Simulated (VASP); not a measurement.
# Al2O3 (Corundum): O into a neighbouring O vacancy, part 4 of 6

How hard is this move in Al2O3 (Corundum): O into a neighbouring O vacancy? Both ends are relaxed first, then a band of images between them. The start is a cell from a database of measured crystal structures.

VASP 6.6.1; PBEsol; plane waves and PAW (Al, O).

So far. Step 2 (Relax the host): The run ended after 5 ionic steps, 0.005 eV below its first step, once forces and stress met EDIFFG = -0.03. Step 3 (Relax the start): The run ended after 16 ionic steps, 2.919 eV below its first step, once the forces on the free atoms met EDIFFG = -0.05.

## Step 4: Relax the end (continued)

From OUTCAR (step 4):

```text
NELECT = 184

 ion  position               nearest neighbor table
   1  0.853  0.855  0.851-  35 1.85  30 1.87  37 1.87  21 1.93  26 1.98  19 1.99   5 2.66  11 2.79
                            12 2.79  10 2.81   6 3.20   8 3.20   7 3.24
   2  0.347  0.353  0.845-  34 1.85  36 1.88  31 1.89  20 1.89  18 1.94  27 1.99   6 2.61  12 2.77
                            11 2.80   9 2.82   7 3.22   5 3.24   8 3.27
   3  0.346  0.849  0.357-  28 1.83  33 1.84  39 1.90  17 1.95  24 2.00  23 2.01   7 2.66  12 2.74
                            10 2.83   9 2.84   6 3.20   5 3.24   8 3.29
   4  0.853  0.347  0.352-  29 1.82  38 1.89  32 1.90  25 1.93  22 1.98   8 2.66   9 2.76  11 2.79
                            10 2.84   6 3.22   7 3.24   5 3.25
   5  0.650  0.648  0.648-  32 1.87  28 1.87  36 1.87  26 1.95  21 1.97  19 1.98   1 2.66  14 2.78
                            15 2.80  16 2.80   3 3.24   2 3.24   4 3.25
   6  0.148  0.146  0.648-  37 1.83  33 1.88  29 1.90  20 1.95  18 1.97  27 2.00   2 2.61  16 2.81
                            15 2.81  13 2.82   1 3.20   3 3.20   4 3.22
   7  0.149  0.645  0.146-  38 1.85  34 1.85  30 1.87  24 1.96  23 1.98  17 2.03   3 2.66  14 2.79
                            16 2.79  13 2.81   2 3.22   1 3.24   4 3.24
   8  0.648  0.148  0.144-  35 1.83  39 1.88  31 1.89  22 2.00  25 2.00   4 2.66  15 2.76  13 2.80
                            14 2.83   1 3.20   2 3.27   3 3.29
   9  0.145  0.151  0.148-  25 1.83  18 1.85  23 1.85  38 1.94  33 1.97  31 1.98  13 2.69   4 2.76
                             2 2.82   3 2.84  15 3.20  16 3.25  14 3.25
  10  0.647  0.649  0.147-  19 1.85  24 1.87  39 1.95  30 1.96  32 1.97  14 2.62   1 2.81   3 2.83
                             4 2.84  16 3.20  13 3.21  15 3.23
  11  0.645  0.147  0.647-  27 1.84  22 1.86  21 1.87  36 1.97  35 2.00  29 2.00  15 2.67   1 2.79
                             4 2.79   2 2.80  13 3.19  16 3.21  14 3.26
  12  0.145  0.649  0.645-  17 1.81  26 1.82  20 1.90  37 1.98  34 2.00  28 2.02  16 2.69   3 2.74
                             2 2.77   1 2.79  14 3.20  13 3.23  15 3.25
  13  0.357  0.353  0.354-  22 1.81  24 1.83  20 1.86  38 1.99  31 1.99  33 2.01   9 2.69   8 2.80
                             7 2.81   6 2.82  11 3.19  10 3.21  12 3.23
  14  0.851  0.846  0.349-  17 1.85  21 1.90  25 1.92  32 1.93  30 1.96  39 2.00  10 2.62   5 2.78
                             7 2.79   8 2.83  12 3.20   9 3.25  11 3.26
  15  0.851  0.351  0.854-  18 1.87  26 1.93  35 1.94  36 1.97  29 1.98  11 2.67   8 2.76   5 2.80
                             6 2.81   9 3.20  10 3.23  12 3.25
  16  0.354  0.852  0.854-  27 1.83  19 1.84  23 1.88  28 1.97  37 1.98  34 1.98  12 2.69   7 2.79
                             5 2.80   6 2.81  10 3.20  11 3.21   9 3.25
  17  0.094  0.749  0.408-  12 1.81  14 1.85   3 1.95   7 2.03
  18  0.098  0.249  0.903-   9 1.85  15 1.87   2 1.94   6 1.97
  19  0.597  0.751  0.903-  16 1.84  10 1.85   5 1.98   1 1.99
  20  0.252  0.398  0.598-  13 1.86   2 1.89  12 1.90   6 1.95
  21  0.754  0.902  0.601-  11 1.87  14 1.90   1 1.93   5 1.97
  22  0.594  0.249  0.402-  13 1.81  11 1.86   4 1.98   8 2.00
  23  0.241  0.906  0.097-   9 1.85  16 1.88   7 1.98   3 2.01
[...]
38  0.101  0.402  0.249-   7 1.85   4 1.89   9 1.94  13 1.99
  39  0.594  0.901  0.246-   8 1.88   3 1.90  10 1.95  14 2.00

 Found      8 irreducible k-points:

 E-fermi :   6.0981

 k-point     1 :       0.0000    0.0000    0.0000
  band No.  band energies     occupation
    ...
     88       5.5288      2.00000
     89       5.5305      2.00000
     90       5.6830      2.00000
     91       5.6991      2.00000
     92       5.7799      2.00000
     93       8.9321      0.00000
     94      12.4831      0.00000
     95      13.2740      0.00000
     96      13.8246      0.00000
     97      14.1976      0.00000
    ...

 k-point     2 :       0.5000    0.0000    0.0000
  band No.  band energies     occupation
    ...
     88       5.3433      2.00000
     89       5.3570      2.00000
     90       5.3905      2.00000
     91       5.6274      2.00000
     92       5.7149      2.00000
     93       9.2359      0.00000
     94      12.9211      0.00000
     95      13.4084      0.00000
     96      13.6723      0.00000
     97      13.8321      0.00000
    ...

  Total      -32.2081386    -31.6950425    -35.2397714     -0.4355855      1.4096432      2.4382962
  in kB     -150.6723720   -148.2720652   -164.8546043     -2.0377054      6.5944291     11.4065540
  external PRESSURE =    -154.5996805 kB  Pullay stress =       0.0000000 kB

 POSITION                                       TOTAL-FORCE (eV/Angst)
 -----------------------------------------------------------------------------------
     -0.00772     -0.01323     11.09156         0.010946      0.001171      0.014877
      0.00201      2.73628      6.76484         0.004874      0.015676     -0.012087
      2.44566     -1.31706      6.72700        -0.010536      0.009383      0.003252
     -2.45480     -1.29199      6.85536         0.005498     -0.013298      0.017677
      0.01424     -0.00022      8.41782        -0.003112     -0.014696     -0.014299
     -0.08275      2.73595      4.10664        -0.014801      0.007881     -0.006994
      2.40107     -1.39115      4.06877        -0.004404      0.009450      0.015452
     -2.42967     -1.27773      3.97730         0.006225      0.000643     -0.016374
      0.01340     -0.02323      1.90834        -0.003767      0.000357      0.002371
      0.20949     -2.75132      6.37620         0.013465      0.009888     -0.001938
     -2.38309      1.38675      6.19982         0.019423      0.008611     -0.014095
      2.36878      1.38986      6.26892         0.006215     -0.017460      0.007702
      0.01116     -0.02315      4.58684         0.008828     -0.010700     -0.001527
     -0.01176     -2.75597      8.97027        -0.009912     -0.018830      0.013561
     -2.49733      1.19783      8.79513        -0.008490     -0.001052      0.000283
      2.38476      1.39915      8.90341         0.010180     -0.013267     -0.012630
      3.12096     -0.10474      5.41381         0.007956      0.009678      0.010934
      0.73680      4.00481      5.42471        -0.008639      0.004543     -0.003186
      0.72990      1.28323      9.78076        -0.024546      0.018984     -0.014827
      0.71282      1.47887      5.41672         0.001920      0.004041     -0.019507
      0.72095     -1.25092      9.75427         0.003940      0.000121      0.004184
     -1.65187     -0.22601      5.43506         0.000424     -0.000670     -0.001486
      3.13475     -2.63455      5.41792         0.004188     -0.006745      0.012004
      0.93497     -1.39267      5.40818         0.008090      0.014791      0.005344
     -3.75375     -1.43974      5.39789         0.000469     -0.005500      0.003268
     -1.47792      0.00857      9.72888        -0.002590      0.033657      0.012741
     -1.47097      2.75710      5.41985        -0.014237     -0.016774     -0.007069
      1.65608      0.12282      7.58635        -0.001698      0.009615      0.009606
     -3.22180      0.13534      7.54171         0.001938     -0.016512     -0.006234
     -0.70845     -3.98767      7.54332        -0.001497      0.009754      0.021885
     -0.73724     -1.31105      3.29945         0.020796     -0.005718      0.003053
     -0.75669     -1.52073      7.52731         0.010050      0.021583      0.003745
     -0.71217      1.23302      3.24770         0.015491     -0.022397      0.003722
      1.65646      2.64152      7.58624        -0.012896      0.015544     -0.006141
     -3.08017      2.64986      7.64342        -0.021070      0.003672     -0.001883
     -0.96763      1.37616      7.62872        -0.008496     -0.008151     -0.019834
      3.83860      1.38386      7.58552        -0.006953     -0.005296     -0.004290
      1.50312     -0.01878      3.19517        -0.009218     -0.013528     -0.003950
      1.49267     -2.65480      7.62956         0.005948     -0.018451      0.002691
 -----------------------------------------------------------------------------------
    total drift:                               -0.008511     -0.016545      0.005797

  FREE ENERGIE OF THE ION-ELECTRON SYSTEM (eV)
  ---------------------------------------------------
  free  energy   TOTEN  =      -320.4043624640 eV

  energy  without entropy=     -320.4043624640  energy(sigma->0) =     -320.40436246

 total charge
# of ion       s       p       d       tot
------------------------------------------
    1        0.304   0.383   0.000   0.686
    2        0.305   0.389   0.000   0.693
    3        0.309   0.402   0.000   0.711
    4        0.327   0.413   0.000   0.740
    5        0.304   0.382   0.000   0.686
    6        0.309   0.402   0.000   0.711
    7        0.305   0.389   0.000   0.693
    8        0.327   0.413   0.000   0.740
    9        0.305   0.388   0.000   0.693
   10        0.329   0.412   0.000   0.740
   11        0.305   0.380   0.000   0.686
   12        0.306   0.393   0.000   0.699
   13        0.305   0.388   0.000   0.693
   14        0.305   0.381   0.000   0.686
   15        0.329   0.412   0.000   0.741
   16        0.306   0.393   0.000   0.699
   17        1.567   3.632   0.000   5.199
   18        1.568   3.623   0.000   5.190
   19        1.568   3.611   0.000   5.179
   20        1.566   3.619   0.000   5.185
   21        1.566   3.628   0.000   5.194
   22        1.568   3.597   0.000   5.165
   23        1.566   3.619   0.000   5.185
   24        1.568   3.622   0.000   5.190
   25        1.568   3.597   0.000   5.164
   26        1.568   3.611   0.000   5.178
   27        1.567   3.632   0.000   5.199
   28        1.566   3.630   0.000   5.196
   29        1.572   3.678   0.000   5.250
   30        1.568   3.604   0.000   5.172
   31        1.567   3.615   0.000   5.183
   32        1.568   3.593   0.000   5.161
   33        1.567   3.631   0.000   5.198
   34        1.566   3.635   0.000   5.202
   35        1.568   3.593   0.000   5.161
   36        1.568   3.604   0.000   5.172
   37        1.566   3.630   0.000   5.196
   38        1.567   3.615   0.000   5.183
   39        1.572   3.678   0.000   5.250
--------------------------------------------------
tot         41.035  89.613   0.000 130.648

[... 6 parts as in an earlier step ...]

[... 5 further parts left out ...]
```

Relaxation path:

| step | energy less that of the first step (eV) | largest force (eV/Å) |
| --- | --- | --- |
| 1 | 0.0000 | 4.6737 |
| 2 | -2.3076 | 2.0594 |
| 3 | -2.3536 | 1.7145 |
| 4 | -2.6339 | 1.4085 |
| 5 | -2.6339 | 1.4116 |
| 6 | -2.7596 | 0.3507 |
| 7 | -2.7621 | 0.4257 |
| 8 | -2.8069 | 0.1953 |
| 9 | -2.8079 | 0.2216 |
| 10 | -2.8227 | 0.1463 |
| 11 | -2.8233 | 0.1880 |
| 12 | -2.8292 | 0.0851 |
| 13 | -2.8293 | 0.1156 |
| 14 | -2.8320 | 0.0584 |
| 15 | -2.8320 | 0.0649 |
| 16 | -2.8334 | 0.0361 |

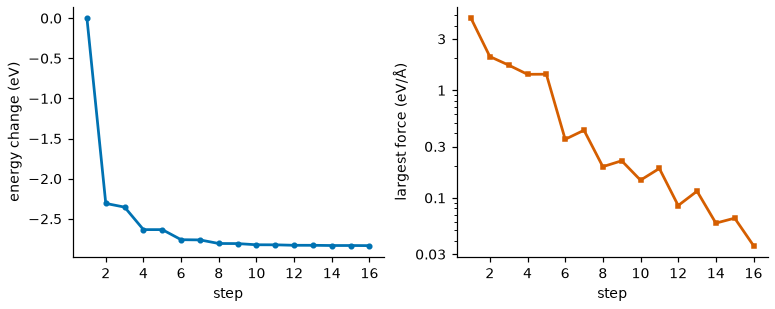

Energy and largest force along the relaxation.

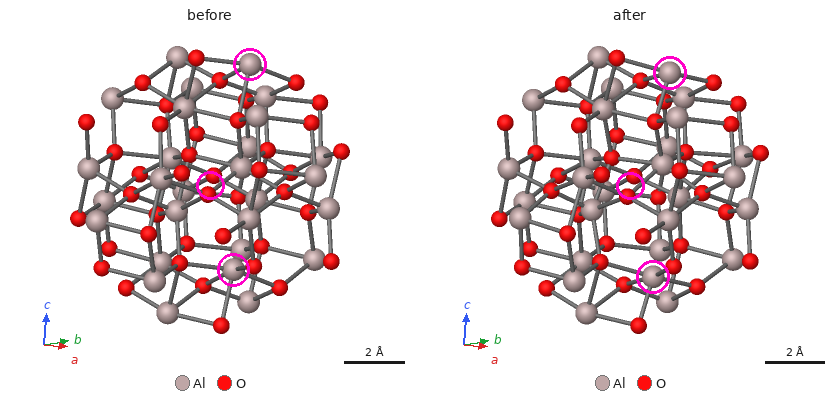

Before and after: the atoms that start within 5 Å of the centre. Al15, which moves most, is ringed if it is among them. A ring with no atom in it marks the empty centre.

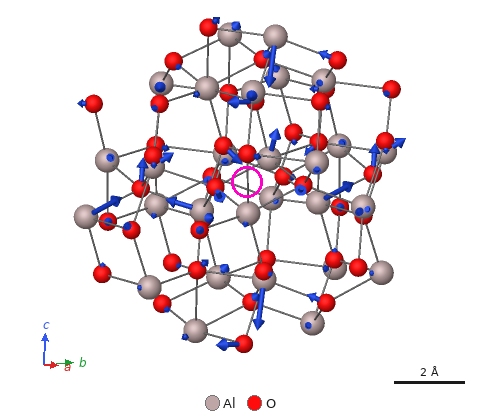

Displacements in the relaxation near the centre, exaggerated; the longest in the cell stands for 0.26 Å. A ring marks the centre wherever it is empty.

The atoms that moved most (Å):

| atom | dx | dy | dz | length |
| --- | --- | --- | --- | --- |
| Al15 | -0.110 | -0.198 | -0.120 | 0.257 |
| Al10 | 0.199 | 0.013 | 0.117 | 0.232 |
| O29 | -0.145 | 0.043 | -0.057 | 0.162 |
| Al8 | -0.043 | 0.123 | -0.095 | 0.161 |
| Al4 | -0.043 | 0.074 | 0.122 | 0.149 |
| O39 | 0.025 | 0.109 | 0.079 | 0.137 |
| O22 | -0.005 | -0.116 | 0.031 | 0.120 |
| O25 | 0.090 | -0.052 | -0.049 | 0.115 |

Final coordinates:

```cif
data_structure
_symmetry_space_group_name_H-M 'P 1'
_symmetry_Int_Tables_number 1
_cell_length_a 7.0147
_cell_length_b 7.0147
_cell_length_c 7.0147
_cell_angle_alpha 85.777
_cell_angle_beta 85.777
_cell_angle_gamma 85.777
_cell_volume 342.49
loop_
_atom_site_label
_atom_site_type_symbol
_atom_site_fract_x
_atom_site_fract_y
_atom_site_fract_z
_atom_site_occupancy
Al1 Al 0.85390 0.85228 0.85069 1
Al2 Al 0.35415 0.35457 0.85073 1
Al3 Al 0.34041 0.85269 0.35763 1
Al4 Al 0.86200 0.34780 0.37053 1
Al5 Al 0.64536 0.64834 0.64681 1
Al6 Al 0.15879 0.14146 0.64643 1
Al7 Al 0.14530 0.64824 0.14441 1
Al8 Al 0.63735 0.12842 0.15110 1
Al9 Al 0.14664 0.14945 0.14383 1
Al10 Al 0.63438 0.67826 0.15722 1
Al11 Al 0.64214 0.14296 0.64411 1
Al12 Al 0.14958 0.64576 0.64980 1
Al13 Al 0.35269 0.35503 0.34966 1
Al14 Al 0.85717 0.85470 0.35599 1
Al15 Al 0.86495 0.34184 0.82069 1
Al16 Al 0.34978 0.84931 0.85336 1
O17 O 0.09547 0.74921 0.40334 1
O18 O 0.09751 0.25185 0.90117 1
O19 O 0.59753 0.75042 0.90675 1
O20 O 0.25215 0.40146 0.59508 1
O21 O 0.74966 0.90068 0.59825 1
O22 O 0.60431 0.25830 0.39031 1
O23 O 0.24731 0.90394 0.09771 1
O24 O 0.40186 0.59771 0.24715 1
O25 O 0.89498 0.10870 0.24066 1
O26 O 0.90185 0.59227 0.74862 1
O27 O 0.40381 0.09569 0.74990 1
O28 O 0.40207 0.74897 0.59780 1
O29 O 0.90876 0.23390 0.59588 1
O30 O 0.89496 0.74657 0.09739 1
O31 O 0.41003 0.25560 0.09498 1
O32 O 0.74962 0.59111 0.39450 1
O33 O 0.24959 0.10041 0.39867 1
O34 O 0.24972 0.59670 0.90239 1
O35 O 0.74970 0.10450 0.90779 1
O36 O 0.60433 0.40164 0.75263 1
O37 O 0.09717 0.90123 0.75024 1
O38 O 0.08923 0.40408 0.24325 1
O39 O 0.59046 0.90313 0.26521 1
```

Numbers from this step:

```
electronic cycles              : 106
free energy (TOTEN)            : -320.4044 eV
Fermi energy                   : 6.098 eV
gap on the k-mesh              : 3.152 eV
least direct gap on the k-mesh : 3.152 eV
```

The run ended after 16 ionic steps, 2.833 eV below its first step, once the forces on the free atoms met EDIFFG = -0.05.

Measured cost of this study's runs, whether or not they are used above (VASP, PBEsol), all on 6 MPI ranks of Intel Xeon 6975P-C (Granite Rapids), shared host:

| run | formula | atoms | charge | k-mesh | cutoff | runs | wall time |
| --- | --- | --- | --- | --- | --- | --- | --- |
| cell relaxation | Al2O3 | 10 | 0 | 4×4×4 | 520 eV | 1 | 13 s |
| relaxation of atoms | Al16O23 | 39 | +2 | 2×2×2 | 400 eV | 2 | 2.6 to 2.7 min each |
| nudged elastic band | Al16O23 | 39 | +2 | 2×2×2 | 400 eV | 1 | 2.7 min |

(Part 4 of 6 ends here.)

[Lines on the potential files, build, host, timing and source positions are cut from VASP's logs without a mark.]

[Logs are printed without paths, hosts, clocks, repeated set-up lines and the standing remarks that a program may print on its own settings, such as how far it seeks lower states.]

[Hosts, paths, dates, database ids (printed as entryN), source tags and the programs' standing remarks are cut or masked in the printed files.]

[Runs that stopped without an error message from VASP are left out.]
